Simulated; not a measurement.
# CsPbCl3 (Pm-3m): G0W0 against the exchange fraction of its start, part 2 of 2

Aim: G0W0 for CsPbCl3 (Pm-3m) as the exact-exchange fraction of the start is raised.

G0W0 on a series of starts, plane waves, PAW. Known limits of the many-body steps: not at the basis limit; no spin-orbit coupling.

So far. Step 5 (Start PBE with 35 % screened exact exchange): Against the run with 4×4×4 mesh, 734 empty bands, screening to 150 eV on PBE with 20 % screened exact exchange, the gap moves by +0.24 eV, while the start moved by +0.42 eV.

## Step 6: Start PBE with 50 % screened exact exchange

This step: G0W0 on PBE, screened, (fraction 0.5, omega 0.2078 1/A), plane waves, PAW.

input.yaml

```yaml
crystal:
  lattice:
    - [5.605, 0.0, 0.0]
    - [0.0, 5.605, 0.0]
    - [0.0, 0.0, 5.605]
  atoms:
    - { symbol: Cs, position: [0.0, 0.0, 0.0] }
    - { symbol: Pb, position: [0.5, 0.5, 0.5] }
    - { symbol: Cl, position: [0.5, 0.5, 0.0] }
    - { symbol: Cl, position: [0.0, 0.5, 0.5] }
    - { symbol: Cl, position: [0.5, 0.0, 0.5] }
kpoints:
  mp_grid: { grid: [4, 4, 4] }
hamiltonian:
  xc:
    exchange: pbe
    correlation: pbe
    exx: { coeff: 0.5, omega: 0.2078 }
scf:
  occupations: { method: fixed }
gw:
  n_empty_bands: 734
  ecut_chi: 150.0
  qp_bands: [v2, c2]
  qp_kpoints: band_edges
  screening: { model: contour_deformation }
```

Run with:

```
$ dft run input.yaml --threads 3 --pin off --max-ram 92160MiB --backend cuda --events-out ev --progress --plain --runs-dir out --devices 1 --max-vram 13GiB
```

Numbers of over 12 decimals in the logs are rounded to 6 here.

The log of the run:

```text
GPUs: using 1 of 1 available (devices: 1).
[...]
GPU FFT provider: cuFFT
GPU libraries: cuBLAS 13.8.2, cuFFT 12.4.0, cuSOLVER 12.3.4
Crystal: 5 atoms, lattice volume = 176.087 Å³
Basis set: ecut = 420 eV, 3407 PW (Γ)
Bands: 27, of which v1, the nominal top of the filled ones, is band 22 counted from 1 (21 counted from 0)
Symmetry: 48 space group operations
[...]
k-points: 10 of 64
[...]
8    23      6.9243    -7.8120    -3.1127   -11.2075  0.8510     7.2079     7.2072  root
     8    24      6.9243    -7.8120    -3.1127   -11.2075  0.8510     7.2079     7.2072  root
     9    21     -0.0657   -20.8929     2.2032   -18.5120  0.8064    -0.2437    -0.2433  root
     9    22      3.2859   -20.3407     0.4481   -19.5005  0.8345     2.8927     2.8939  root
     9    23      6.6117    -7.4079    -3.0751   -10.7535  0.8537     6.8829     6.8823  root
     9    24      6.6117    -7.4079    -3.0751   -10.7535  0.8537     6.8829     6.8823  root
[key lines of the parts left out:]
Free energy (F): -20844.819427 eV
Fermi energy:    3.285923 eV
```

Wall time 68 s (1 × NVIDIA H100 80GB HBM3 (shared by 6 runs) with 3 threads of AMD EPYC 7R13 (Zen 3), shared host); peak memory 2.8 GiB; 86 s of CPU time.

Numbers from this step:

| Item | Value |
| --- | --- |
| bands summed | 756 |
| RPA ε∞ on this mesh (eigenvalues) | 2.905, 2.905, 2.905 |
| plane waves in the screening matrix | 739 |
| G0W0 gap on the mesh | 3.988 eV |
| k of the valence top | -0.5, -0.5, -0.5 |
| k of the conduction bottom | -0.5, -0.5, -0.5 |
| starting gap on the mesh | 3.326 eV |
| least direct G0W0 gap on the computed points | 3.988 eV |

Against the run with 4×4×4 mesh, 734 empty bands, screening to 150 eV on PBE with 35 % screened exact exchange, the gap moves by +0.23 eV, while the start moved by +0.44 eV.

## Step 7: Start PBE with 90 % screened exact exchange

This step: G0W0 on PBE, screened, (fraction 0.9, omega 0.2078 1/A), plane waves, PAW.

input.yaml, as its differences from that of step 6:

```diff
@@ -17,3 +17,3 @@
     correlation: pbe
-    exx: { coeff: 0.5, omega: 0.2078 }
+    exx: { coeff: 0.9, omega: 0.2078 }
 scf:
```

The log of the run:

```text
GPUs: using 1 of 1 available (devices: 1).
[...]
GPU FFT provider: cuFFT
GPU libraries: cuBLAS 13.8.2, cuFFT 12.4.0, cuSOLVER 12.3.4
Crystal: 5 atoms, lattice volume = 176.087 Å³
Basis set: ecut = 420 eV, 3407 PW (Γ)
Bands: 27, of which v1, the nominal top of the filled ones, is band 22 counted from 1 (21 counted from 0)
Symmetry: 48 space group operations
[...]
k-points: 10 of 64
[...]
5    23      7.8297    -7.8013    -2.9240   -10.7755  0.8768     7.8800     7.8800  root
     5    24      7.8297    -7.8013    -2.9240   -10.7755  0.8768     7.8800     7.8800  root
[...]
9    21     -1.7043   -20.8819     1.7534   -20.1648  0.8434    -0.6752    -0.6680  root
     9    22      2.5696   -20.2635     0.2373   -20.1059  0.8670     2.6492     2.6493  root
     9    23      7.1376    -7.0363    -2.8493    -9.9531  0.8813     7.2052     7.2051  root
     9    24      7.1376    -7.0363    -2.8493    -9.9531  0.8813     7.2052     7.2051  root
[key lines of the parts left out:]
Free energy (F): -20862.485762 eV
Fermi energy:    2.569626 eV
```

It took 83 s on 1 × NVIDIA H100 80GB HBM3 (shared by 6 runs) with 3 threads; peak memory 3 GiB; 99 s of CPU time.

This step gave:

| Quantity | Value |
| --- | --- |
| bands summed | 756 |
| RPA ε∞ on this mesh (eigenvalues) | 2.394, 2.394, 2.394 |
| plane waves in the screening matrix | 739 |
| G0W0 gap on the mesh | 4.556 eV |
| k of the valence top | -0.5, -0.5, -0.5 |
| k of the conduction bottom | -0.5, -0.5, -0.5 |
| starting gap on the mesh | 4.568 eV |
| least direct G0W0 gap on the computed points | 4.556 eV |

Against the run with 4×4×4 mesh, 734 empty bands, screening to 150 eV on PBE with 50 % screened exact exchange, the gap moves by +0.57 eV, while the start moved by +1.24 eV.

## Step 8: The series

All with 4×4×4 mesh, 734 empty bands, screening to 150 eV. The hybrids mix exact exchange into PBE, at short range alone; the row at zero is PBE. Times are wall times on 1 × NVIDIA H100 80GB HBM3 (shared by 6 runs) with 3 threads of AMD EPYC 7R13 (Zen 3), shared host, good to a factor of about two.

```tsv
exact-exchange fraction	starting gap (eV)	G0W0 gap (eV)	shift (eV)	mean RPA ε∞	time
0	1.93	3.17	+1.24	4.35	24 s
0.05	2.06	3.26	+1.20	4.12	59 s
0.2	2.46	3.51	+1.05	3.59	65 s
0.35	2.88	3.76	+0.87	3.20	75 s
0.5	3.33	3.99	+0.66	2.90	68 s
0.9	4.57	4.56	−0.01	2.39	83 s
```

How the two edges are built up, in eV (the quasiparticle level is the starting level plus Σx plus Σc less Vxc):

```tsv
run	edge	start	Σx	Σc	Vxc	Z	QP
PBE	valence top	4.12	-20.40	0.82	-18.75	0.78	3.29
PBE	conduction bottom	6.05	-7.90	-3.37	-11.68	0.80	6.46
PBE with 90 % screened exact exchange	valence top	2.57	-20.26	0.24	-20.11	0.87	2.65
PBE with 90 % screened exact exchange	conduction bottom	7.14	-7.04	-2.85	-9.95	0.88	7.21
```

For a hybrid start, Vxc holds its share of exact exchange.

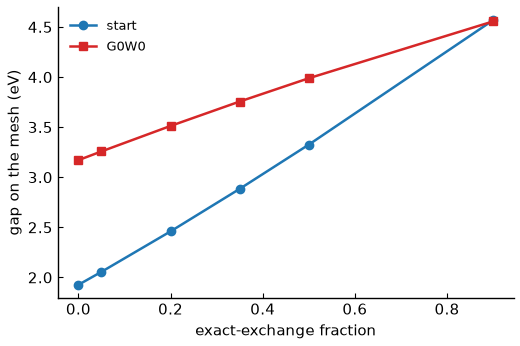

Starting and G0W0 gaps against the exact-exchange fraction.

## Step 9: What came out

```yaml
pbe: start 1.93 eV, G0W0 3.17 eV
pbe_with_5_screened_exact_exchange: start 2.06 eV, G0W0 3.26 eV
pbe_with_20_screened_exact_exchange: start 2.46 eV, G0W0 3.51 eV
pbe_with_35_screened_exact_exchange: start 2.88 eV, G0W0 3.76 eV
pbe_with_50_screened_exact_exchange: start 3.33 eV, G0W0 3.99 eV
pbe_with_90_screened_exact_exchange: start 4.57 eV, G0W0 4.56 eV
known_limits: not at the basis limit; no spin-orbit coupling
```

From 0 to 0.9 the starting gap changes by +2.64 eV and the G0W0 gap by +1.39 eV, while the mean ε∞ goes from 4.35 to 2.39. The correction changes sign near 0.89, where start and G0W0 agree at about 4.55 eV. Bands and cutoff are finite, so the gap is not at the basis limit. The miss can reach some tenths of an eV and take either sign; the mesh is an error of its own. Where an edge is built on 6p states of lead, bismuth or thallium, scalar-relativistic gaps usually stand too wide, by a few tenths to over one eV. This is the ideal cubic cell; many perovskites, halides above all, are cubic only on average, and local tilts or off-centring can widen the gap. The many-body steps are scalar-relativistic: spin-orbit coupling is not in them.

[Paths, hosts, dates, memory and timing lines, banners, echoed tables and standing remarks are left out of the program output.]

[Logs are printed without paths, hosts, clocks, repeated set-up lines and the standing remarks that a program may print on its own settings, such as how far it seeks lower states.]

[Runs of the session that timed out or met a known fault of the program may be left out.]

[Cells called generated may have been cut or substituted from an entry of the Crystallography Open Database or the Materials Project.]

[Hosts, paths, dates, database ids (printed as entryN), source tags and the programs' standing remarks are cut or masked in the printed files.]
